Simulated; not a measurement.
# SiO2 (P3_121): Nb_Si, q = −1

One charge state (−1) of a substitutional impurity in SiO2 (P3_121), run in a cell of 72 host atoms with 1 Si taken out and 1 Nb put in.

Method: plane-wave PAW DFT, r2SCAN; relaxation and single points of a defect supercell at fixed charge in a uniform background.

### Step 1. The structure

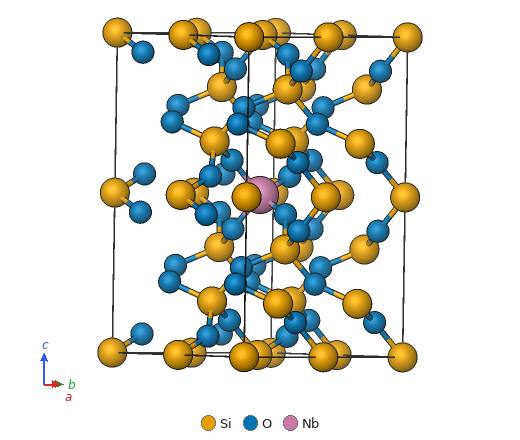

The starting structure, seen slightly off an axis (silicon orange, oxygen blue, niobium pink). Bonds to atoms that aren't drawn are left out. Some periodic images of atoms are drawn too.

The cell holds 72 atoms: 23 Si, 48 O and 1 Nb. Cell: a = 9.842 Å, b = 9.842 Å, c = 10.833 Å, α = 90.0°, β = 90.0°, γ = 120.0°. It derives from SiO2 (space group P3_121). Nearest the centre at fractional (0.266, 0.266, 0.500): Nb10 at 0.00 Å, O9 at 1.61 Å, O14 at 1.61 Å, O16 at 1.62 Å, O4 at 1.62 Å, Si30 at 3.06 Å, Si38 at 3.06 Å, Si12 at 3.06 Å. The cell carries charge −1.

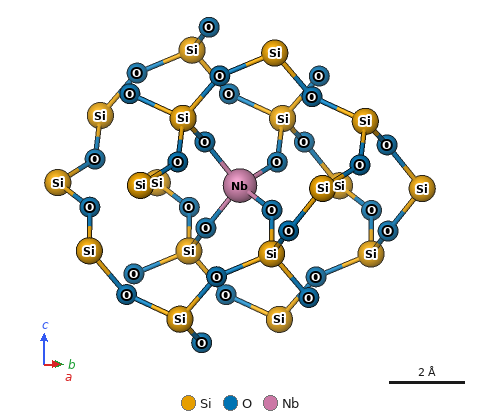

The atoms within 5 Å of the centre.

Screening for the image-charge correction: ε∞ = (2.49, 2.49, 2.52), ε0 = (4.64, 4.64, 4.86), computed on the host (DFPT, PBEsol, on the r2SCAN cell), and a cell off the functional's own equilibrium shifts the ionic part.

The cell's shortest repeat is 9.8 Å.

The run is spin-polarised, with the moment locked to 2 μB.

### Step 2. Relaxation, r2SCAN

Random displacements of about 0.05 Å break the site symmetry at the start, so that the relaxation can reach a distorted minimum if there is one. Forces are taken at one point at (¼, ¼, ¼). The cell holds 1 electron more than the neutral one, with a uniform background that keeps it neutral on the whole. The moment is locked at 2 μB to get this spin state; other moments, where tried, are runs of their own.

Contents of qm1_M2.relax/input.yaml:

```yaml
crystal:
  lattice:
    - [9.84220413, 0.0, 0.0]
    - [-4.92110207, 8.52359881, 0.0]
    - [0.0, 0.0, 10.83306953]
  atoms:
    - { symbol: Si, position: [0.26551436, 0.26551436, 0.0] }
    - { symbol: Si, position: [0.0, 0.23448564, 0.33333333] }
    - { symbol: Si, position: [0.23448564, 0.0, 0.16666667] }
    - { symbol: O, position: [0.13451903, 0.2066065, 0.39229212] }
    - { symbol: O, position: [0.2933935, 0.42791253, 0.05895878] }
    - { symbol: O, position: [0.07208747, 0.36548097, 0.22562545] }
    - { symbol: O, position: [0.2066065, 0.13451903, 0.10770788] }
    - { symbol: O, position: [0.36548097, 0.07208747, 0.27437455] }
    - { symbol: O, position: [0.42791253, 0.2933935, 0.44104122] }
    - { symbol: Nb, position: [0.26551436, 0.26551436, 0.5], spin: 2.0 }
    - { symbol: Si, position: [0.0, 0.23448564, 0.83333333] }
    - { symbol: Si, position: [0.23448564, 0.0, 0.66666667] }
    - { symbol: O, position: [0.13451903, 0.2066065, 0.89229212] }
    - { symbol: O, position: [0.2933935, 0.42791253, 0.55895878] }
    - { symbol: O, position: [0.07208747, 0.36548097, 0.72562545] }
    - { symbol: O, position: [0.2066065, 0.13451903, 0.60770788] }
    - { symbol: O, position: [0.36548097, 0.07208747, 0.77437455] }
    - { symbol: O, position: [0.42791253, 0.2933935, 0.94104122] }
    - { symbol: Si, position: [0.26551436, 0.76551436, 0.0] }
    - { symbol: Si, position: [0.0, 0.73448564, 0.33333333] }
    - { symbol: Si, position: [0.23448564, 0.5, 0.16666667] }
    - { symbol: O, position: [0.13451903, 0.7066065, 0.39229212] }
    - { symbol: O, position: [0.2933935, 0.92791253, 0.05895878] }
    - { symbol: O, position: [0.07208747, 0.86548097, 0.22562545] }
    - { symbol: O, position: [0.2066065, 0.63451903, 0.10770788] }
    - { symbol: O, position: [0.36548097, 0.57208747, 0.27437455] }
    - { symbol: O, position: [0.42791253, 0.7933935, 0.44104122] }
    - { symbol: Si, position: [0.26551436, 0.76551436, 0.5] }
    - { symbol: Si, position: [0.0, 0.73448564, 0.83333333] }
    - { symbol: Si, position: [0.23448564, 0.5, 0.66666667] }
    - { symbol: O, position: [0.13451903, 0.7066065, 0.89229212] }
    - { symbol: O, position: [0.2933935, 0.92791253, 0.55895878] }
    - { symbol: O, position: [0.07208747, 0.86548097, 0.72562545] }
    - { symbol: O, position: [0.2066065, 0.63451903, 0.60770788] }
    - { symbol: O, position: [0.36548097, 0.57208747, 0.77437455] }
    - { symbol: O, position: [0.42791253, 0.7933935, 0.94104122] }
    - { symbol: Si, position: [0.76551436, 0.26551436, 0.0] }
    - { symbol: Si, position: [0.5, 0.23448564, 0.33333333] }
    - { symbol: Si, position: [0.73448564, 0.0, 0.16666667] }
    - { symbol: O, position: [0.63451903, 0.2066065, 0.39229212] }
    - { symbol: O, position: [0.7933935, 0.42791253, 0.05895878] }
    - { symbol: O, position: [0.57208747, 0.36548097, 0.22562545] }
    - { symbol: O, position: [0.7066065, 0.13451903, 0.10770788] }
    - { symbol: O, position: [0.86548097, 0.07208747, 0.27437455] }
    - { symbol: O, position: [0.92791253, 0.2933935, 0.44104122] }
    - { symbol: Si, position: [0.76551436, 0.26551436, 0.5] }
    - { symbol: Si, position: [0.5, 0.23448564, 0.83333333] }
    - { symbol: Si, position: [0.73448564, 0.0, 0.66666667] }
    - { symbol: O, position: [0.63451903, 0.2066065, 0.89229212] }
    - { symbol: O, position: [0.7933935, 0.42791253, 0.55895878] }
    - { symbol: O, position: [0.57208747, 0.36548097, 0.72562545] }
    - { symbol: O, position: [0.7066065, 0.13451903, 0.60770788] }
    - { symbol: O, position: [0.86548097, 0.07208747, 0.77437455] }
    - { symbol: O, position: [0.92791253, 0.2933935, 0.94104122] }
    - { symbol: Si, position: [0.76551436, 0.76551436, 0.0] }
    - { symbol: Si, position: [0.5, 0.73448564, 0.33333333] }
    - { symbol: Si, position: [0.73448564, 0.5, 0.16666667] }
    - { symbol: O, position: [0.63451903, 0.7066065, 0.39229212] }
    - { symbol: O, position: [0.7933935, 0.92791253, 0.05895878] }
    - { symbol: O, position: [0.57208747, 0.86548097, 0.22562545] }
    - { symbol: O, position: [0.7066065, 0.63451903, 0.10770788] }
    - { symbol: O, position: [0.86548097, 0.57208747, 0.27437455] }
    - { symbol: O, position: [0.92791253, 0.7933935, 0.44104122] }
    - { symbol: Si, position: [0.76551436, 0.76551436, 0.5] }
    - { symbol: Si, position: [0.5, 0.73448564, 0.83333333] }
    - { symbol: Si, position: [0.73448564, 0.5, 0.66666667] }
    - { symbol: O, position: [0.63451903, 0.7066065, 0.89229212] }
    - { symbol: O, position: [0.7933935, 0.92791253, 0.55895878] }
    - { symbol: O, position: [0.57208747, 0.86548097, 0.72562545] }
    - { symbol: O, position: [0.7066065, 0.63451903, 0.60770788] }
    - { symbol: O, position: [0.86548097, 0.57208747, 0.77437455] }
    - { symbol: O, position: [0.92791253, 0.7933935, 0.94104122] }
  host:
    repeats: [2, 2, 2]
    atoms:
      - { symbol: Si, position: [0.53102872, 0.53102872, 0.0] }
      - { symbol: Si, position: [0.0, 0.46897128, 0.66666667] }
      # ... 7 more atoms of the perfect host
total_charge: -1
basis:
  ecutwfc: 500
  xc_grid: 2
hamiltonian:
  xc: r2scan
  pseudopotentials: { kind: paw, paw: { folder: soft_1 } }
kpoints:
  mp_grid: { grid: [1, 1, 1], shift: [0.25, 0.25, 0.25] }
magnetization:
  spin_polarized: true
  initial_magnetization: 2
  spin_locking: { lock_magnetization: hard }
scf:
  occupations: { method: fixed }
  max_iter: 80
output:
  forces: true
  charged_corrections:
    epsilon: [2.49, 2.49, 2.52]
    static_epsilon: [4.64, 4.64, 4.86]
    defect_position: [0.265514, 0.265514, 0.5]
relax:
  f_tol: 0.02
  max_steps: 80
  random_displacement: { amplitude: 0.05, seed: 6918 }
checkpoint:
  write: "../qm1_M2.relax.run"
  compress: false
  write_wavefunctions: true
  write_every: 100000
```

Run with:

```bash
> dft run input.yaml --threads 4 --pin off --max-ram 15073MiB --backend cpu --events-out ev --progress --plain --runs-dir out
```

Numbers of over 12 decimals in the logs are rounded to 6 here.

What it wrote:

```text
[... repeated set-up lines and file paths are left out, and long positions are rounded to six places ...]
Warning: This run holds its total moment fixed (magnetization.spin_locking.lock_magnetization: hard) and mixes its density by anderson or broyden (scf.mixing.algorithm, typed or taken by auto). [...]
Engine: dft, x86_64-unknown-linux-gnu
Pseudopotentials: kind: paw
Pseudopotential: Si, paw, valence charge 4, recommended cutoff 500 eV (meta_gga), soft_1/Si.paw
Pseudopotential: O, paw, valence charge 6, recommended cutoff 500 eV (meta_gga), soft_1/O.paw
Pseudopotential: Nb, paw, valence charge 13, recommended cutoff 500 eV (meta_gga), soft_1/Nb.paw
Functional definition: r2SCAN
  parameter k0 = 0.174
  parameter k1 = 0.065
  parameter a1 = 4.9479
  exchange = r2scan_x(k0 = k0, k1 = k1, a1 = a1)
  correlation = r2scan_c
Crystal: 72 atoms, lattice volume = 908.797 Å³
Basis set: ecut = 500 eV, 23025 PW (Γ), exchange–correlation on 144×144×160 points (8 copies of the dense FFT grid, shifted against one another)
Bands: 270, of which v1, the nominal top of the filled ones, is band 197 counted from 1 (196 counted from 0)
Symmetry: 1 space group operations
k-points: 1
Non-local potential: Si, projectors of the file, l = 0: 2, l = 1: 2, l = 2: 1
Non-local potential: O, projectors of the file, l = 0: 2, l = 1: 2, l = 2: 1
Non-local potential: Nb, projectors of the file, l = 0: 3, l = 1: 2, l = 2: 2, l = 3: 1
PAW form: soft (Blöchl's): semilocal exchange-correlation on the pseudo side does not see the compensation charge
PAW frozen core: Si, regenerated for the run's functional (the file was generated under x = pbe(κ = 0.804, μ = 0.219515), c = pbe(β = 0.066725))
PAW frozen core: O, regenerated for the run's functional (the file was generated under x = pbe(κ = 0.804, μ = 0.219515), c = pbe(β = 0.066725))
PAW frozen core: Nb, regenerated for the run's functional (the file was generated under x = pbe(κ = 0.804, μ = 0.219515), c = pbe(β = 0.066725))
PAW one-centre angular grid: Si, 302 points (default); XC on 160 Gauss nodes
PAW one-centre angular grid: O, 302 points (default); XC on 160 Gauss nodes
PAW one-centre angular grid: Nb, 590 points (default); XC on 160 Gauss nodes
Initial density: superposition of atomic densities (chi_scale 0.1, normalization cell, long waves kept (reshape's long-wave potential 0.42 eV rms))
Starting moments: Σ|m| = 2 μB on 1 of 72 sites
Initial wavefunctions: pseudopotential atomic-orbital guess
Functional: x = r2scan, c = r2scan; τ floored in thin density (d = 2e-4 eV/Å³)
SCF iter   1: F=—  HF=-46654.199320 eV  |F-HF|=—  |Δ(HF+E_count)|=         —  Δρ=6.44e-2 (↑6.41e-2 ↓6.44e-2)  dr2=1.55e2  dr2_τ=4.49e0  dr2_m=4.62e-1  M=2.000 μB ∫|m|=2.041 μB  β_m=1.20  ethr=3.10e-3  ⟨swp⟩=5.0  Hψ=1764  notcnv=0  defer=139
preconditioner: auto → Resta (q_TF=auto, 2.374 Å⁻¹)  ε∞=3.0  [insulator: Δε(μ)=1.962 eV  Ē_g=14.911 eV  n_scr=212 (ndim 8)  ℏωp=21.0 eV  f_vac=0.004  ε∞_Penn≈3.0]
spin=Collinear: Resta preconditioning applied to the charge; magnetization (m = ρ↑ − ρ↓) channel mixes plain (no charge-response kernel on spin).
SCF iter   2: F=—  HF=-46625.022974 eV  |F-HF|=—  |Δ(HF+E_count)|=    2.92e1  Δρ=3.30e-2 (↑3.26e-2 ↓3.30e-2)  dr2=4.58e1  dr2_τ=4.06e-1  dr2_m=8.22e-3  M=2.000 μB ∫|m|=2.067 μB  β_m=1.20  ethr=3.10e-3  ⟨swp⟩=3.5  Hψ=977  notcnv=0  defer=138  κ⁻¹=1.0e0(r=1)
SCF iter   3: F=—  HF=-46621.979399 eV  |F-HF|=—  |Δ(HF+E_count)|=    3.04e0  Δρ=2.26e-2 (↑2.26e-2 ↓1.63e-2)  dr2=8.96e0  dr2_τ=2.44e-1  dr2_m=7.80e-1  M=2.000 μB ∫|m|=2.190 μB  β_m=1.20  ethr=3.10e-3  ⟨swp⟩=3.0  Hψ=969  notcnv=0  defer=140  κ⁻¹=1.4e-1(r=2)
SCF iter   4: F=—  HF=-46622.338887 eV  |F-HF|=—  |Δ(HF+E_count)|=   3.59e-1  Δρ=1.49e-2 (↑1.49e-2 ↓1.33e-2)  dr2=5.35e0  dr2_τ=7.28e-2  dr2_m=5.81e-2  M=2.000 μB ∫|m|=2.082 μB  β_m=1.20  ethr=2.27e-3  ⟨swp⟩=2.0  Hψ=959  notcnv=0  defer=137  κ⁻¹=8.3e-3(r=3)
SCF iter   5: F=—  HF=-46622.444541 eV  |F-HF|=—  |Δ(HF+E_count)|=   1.06e-1  Δρ=9.12e-3 (↑9.12e-3 ↓7.09e-3)  dr2=1.51e0  dr2_τ=4.53e-2  dr2_m=7.66e-2  M=2.000 μB ∫|m|=2.074 μB  β_m=1.20  ethr=1.36e-3  ⟨swp⟩=5.5  Hψ=1106  notcnv=0  defer=142  κ⁻¹=4.2e-3(r=4)
SCF iter   6: F=—  HF=-46622.627764 eV  |F-HF|=—  |Δ(HF+E_count)|=   1.83e-1  Δρ=6.05e-3 (↑6.05e-3 ↓4.20e-3)  dr2=9.18e-1  dr2_τ=1.62e-2  dr2_m=3.82e-2  M=2.000 μB ∫|m|=2.069 μB  β_m=1.20  ethr=3.83e-4  ⟨swp⟩=2.5  Hψ=960  notcnv=0  defer=139  κ⁻¹=1.8e-3(r=5)
SCF iter   7: F=—  HF=-46622.629217 eV  |F-HF|=—  |Δ(HF+E_count)|=   1.45e-3  Δρ=2.87e-3 (↑2.87e-3 ↓1.51e-3)  dr2=1.37e-1  dr2_τ=4.28e-3  dr2_m=2.20e-2  M=2.000 μB ∫|m|=2.067 μB  β_m=1.20  ethr=2.33e-4  ⟨swp⟩=3.5  Hψ=1093  notcnv=0  defer=141  κ⁻¹=7.3e-4(r=6)
SCF iter   8: F=—  HF=-46622.655524 eV  |F-HF|=—  |Δ(HF+E_count)|=   2.63e-2  Δρ=1.25e-3 (↑1.25e-3 ↓7.39e-4)  dr2=3.86e-2  dr2_τ=6.33e-4  dr2_m=1.93e-3  M=2.000 μB ∫|m|=2.064 μB  β_m=1.20  ethr=3.47e-5  ⟨swp⟩=3.5  Hψ=882  notcnv=0  defer=142  κ⁻¹=1.6e-4(r=7)
SCF iter   9: F=—  HF=-46622.659559 eV  |F-HF|=—  |Δ(HF+E_count)|=   4.03e-3  Δρ=6.34e-4 (↑6.34e-4 ↓5.05e-4)  dr2=1.11e-2  dr2_τ=1.35e-4  dr2_m=2.21e-4  M=2.000 μB ∫|m|=2.063 μB  β_m=1.20  ethr=9.80e-6  ⟨swp⟩=3.5  Hψ=806  notcnv=0  defer=142  κ⁻¹=3.8e-5(r=8)
[...]
relax step  14: F+E_penalty+E_count = -46636.48721406 eV  Δ(F+E_penalty+E_count) = -1.088e-3 eV  max|allowed force component| = 2.564e-2 eV/Å  Δτ_max = 0.0243 Å  (10 SCF iters, accepted)
[...]
relax step  15: F+E_penalty+E_count = -46636.48749108 eV  Δ(F+E_penalty+E_count) = -2.770e-4 eV  max|allowed force component| = 1.396e-2 eV/Å  Δτ_max = 0.0067 Å  (8 SCF iters, accepted)
NSCF: frozen V_eff on 1 k-points
the band table was solved once a step of the walk had ended and its energy, with any forces and stress, was formed, with the checks that follow a solve (2868 applications of the Hamiltonian). They found nothing against the state; [...]
iter 1 solved again at ethr=1.42e-11 eV; its pass at ethr=3.10e-3 eV (dr2=5.60e-8 eV) is discarded
SCF iter   1: F=—  HF=-46636.487491 eV  |F-HF|=—  |Δ(HF+E_count)|=         —  Δρ=1.61e-6 (↑1.61e-6 ↓1.43e-6)  dr2=5.60e-8  dr2_τ=9.90e-10  dr2_m=7.55e-10  M=2.000 μB ∫|m|=2.071 μB  β_m=1.20  ethr=1.42e-11  ⟨swp⟩=1.0  Hψ=1502  notcnv=0
SCF iter   2: F=-46636.487491 eV  HF=-46636.487491 eV  |F-HF|=2.25e-8  |Δ(HF+E_count)|=   1.56e-8  Δρ=1.14e-6 (↑1.14e-6 ↓1.10e-6)  dr2=3.30e-8  dr2_τ=4.84e-10  dr2_m=5.06e-11  M=2.000 μB ∫|m|=2.071 μB  ethr=1.42e-11  ⟨swp⟩=3.0  Hψ=1331  notcnv=0
SCF 16 converged in 2 iterations: F = -46636.487491 eV  dr2 = 3.30e-8
NSCF: frozen V_eff on 1 k-points
the band table was solved once a step of the walk had ended and its energy, with any forces and stress, was formed, with the checks that follow a solve (1889 applications of the Hamiltonian). They found nothing against the state; [...]
SCF converged after 2 iterations
Stability not checked: this state was not tested for a lower state beside it, because the mixer in use, unlike msr1, does not test its closes by its own steps (another_mixer; see scf.mixing.algorithm and scf.lower_state_search)
Magnetization: 2.0000 μB (198.0000 up, 196.0000 down)
Absolute magnetization: 2.0771 μB (∫|ρ↑−ρ↓|, with the PAW one-centre terms)
Spin contamination: 0.0053 ħ² per cell (⟨S²⟩ above its minimum at these occupations)
Per-site moments (μB) at R_I (Å): [(2.467413397522561e-5, 0.664487), (0.00178619, 0.653640), (-2.81550276591805e-6, 0.663745), [... 69 left out ...]
Free energy (F): -46636.487491 eV
Harris-Foulkes:  -46636.487491 eV  (|F-HF|=2.25e-8)
Internal energy: -46636.487491 eV  (E = F + TS)
E sigma→0 (E₀):  -46636.487491 eV
Fermi energy:    7.743816 (↑ 7.743816, ↓ 2.791479) eV
--- Per-component energies (eV) ---
  E_band       = -2052.828588
  E_kinetic    = 9739.729295
  E_local      = -24369.075253  (includes V_loc(G=0)·N_el)
  E_nonlocal   = 3070.675567
  E_hartree    = 8948.968996
  E_xc         = -4837.350753
  E_vxc        = -6405.415605  (∫ρ·V_xc dr)
  E_paw        = -22985.173462  (= ΣΔE_a)
  E_vpaw       = -2387.517037  (= ΣTr[D̂ρ^β])
  E_aug_tail   = 0.013423  (compensation charges beyond the density's cutoff)
  E_vtau       = 400.823892  (kinetic-family band-sum trace: ∫τ·v_τ [+ j·A + Jᵃ·Aᵃ] dr)
  E_ewald      = -16200.791740
  E_core_change = -3.483566  (= ΣΔE_core)
  E_smearing   = -0.000000  (= −TS)
  E_closure    = 0.000000  (closes the sum)
  E_deformation_potential = -12.090994  (in the stress; not in F)
  Σ components = -46636.487491   (vs F -46636.487491, Δ=0.00e0)
--- Forces (eV/Å), atoms counted from 1 ---
  atom   1  Si    -0.00101974    -0.00116733     0.00077944
  atom   2  Si     0.01048341    -0.01003954    -0.00199898
  [... 1 atom left out ...]
  atom   4  O     -0.00246403     0.00093198    -0.00695915
  [... 4 atoms left out ...]
  atom   9  O     -0.00662374    -0.00637670     0.00032444
  atom  10  Nb     0.01008944     0.00801693     0.00039447
  [... 1 atom left out ...]
  atom  12  Si    -0.01349441     0.01199031    -0.00534037
  [... 1 atom left out ...]
  atom  14  O      0.00171638    -0.00384281    -0.00590019
  [... 1 atom left out ...]
  atom  16  O      0.01195106    -0.01397677     0.01342511
  [... 13 atoms left out ...]
  atom  30  Si     0.00315972     0.00098212     0.00322720
  [... 1 atom left out ...]
  atom  32  O      0.00386140     0.00268536     0.00017987
  [... 5 atoms left out ...]
  atom  38  Si    -0.00395102     0.00405838     0.00854364
  [... 34 atoms left out ...]
  max |Σ_I F_I| component: 6.67e-4 eV/Å
--- Charged-cell corrections in eV (Makov–Payne, q = -1.000 e, ε = [4.640, 4.640, 4.860]) ---
  F (periodic)     = -46636.487491  (uncorrected; the corrections below are reported, never added to it)
  E_corr1          = +0.447975  (monopole, q²α_M/2ε̄L, of the cell on which ε is isotropic)
  F Makov-Payne    = -46636.039517  (F + E_corr1; no measured alignment; for a localised charge, not one spread in a band: unchecked)
  no potential alignment in this run, which stands beside a crystal: run the host's input off dft write-host-input, and read the two finished runs by dft place-levels (neither reads a slab, a wire or a sheet, whose cell leaves a vacuum)
--- Band table (eV) ---
  k-point 0 ↑: bands = ["-50.5341", "-26.2373", "-26.2286", "-26.1243", [... 262 left out ...] "14.9946", "15.0745", "15.1128", "15.1661"]
  k-point 0 ↓: bands = ["-49.3936", "-25.1374", "-25.0016", "-24.4779", [... 262 left out ...] "15.0089", "15.0916", "15.1257", "15.1790"]
--- Relaxed structure (15 steps of the walk, 12 accepted, 0 SCFs on fresh bases) ---
  F+E_penalty+E_count = -46636.48749108 eV   max|allowed force component| = 1.396e-2 eV/Å
  atoms:
    - { symbol: Si, position: [0.270462, 0.270556, -2.5685058088951894e-5] }
    - { symbol: Si, position: [-0.007252, 0.223884, 0.323447] }
    [... 1 atom left out ...]
    - { symbol: O, position: [0.121714, 0.179330, 0.359301] }
    [... 4 atoms left out ...]
    - { symbol: O, position: [0.487994, 0.343566, 0.431230] }
    - { symbol: Nb, position: [0.270084, 0.270335, 0.499134] }
    [... 1 atom left out ...]
    - { symbol: Si, position: [0.223546, -0.006080, 0.676301] }
    [... 1 atom left out ...]
    - { symbol: O, position: [0.342101, 0.487404, 0.568441] }
    [... 1 atom left out ...]
    - { symbol: O, position: [0.179698, 0.123293, 0.640002] }
    [... 13 atoms left out ...]
    - { symbol: Si, position: [0.243882, 0.518153, 0.668993] }
    [... 1 atom left out ...]
    - { symbol: O, position: [0.287659, 0.937439, 0.559113] }
    [... 5 atoms left out ...]
    - { symbol: Si, position: [0.518108, 0.244455, 0.330992] }
    [... 34 atoms left out ...]
```

It took 4.7 min on 4 threads of Intel Xeon 6975P-C (Granite Rapids), shared host; peak memory 3.8 GiB; 18 min of CPU time.

(Part 1 of 2 ends here.)

[Logs are printed without paths, hosts, clocks, repeated set-up lines and the standing remarks that a program may print on its own settings, such as how far it seeks lower states.]

[Hosts, paths, dates, database ids (printed as entryN), source tags and the programs' standing remarks are cut or masked in the printed files.]

[A defect's name tells the site on which it was built; relaxed atoms can leave that site.]

[For some hosts the program warned that the k-mesh of the response run may be too coarse for force constants and the static dielectric constant; such warnings are not shown here.]
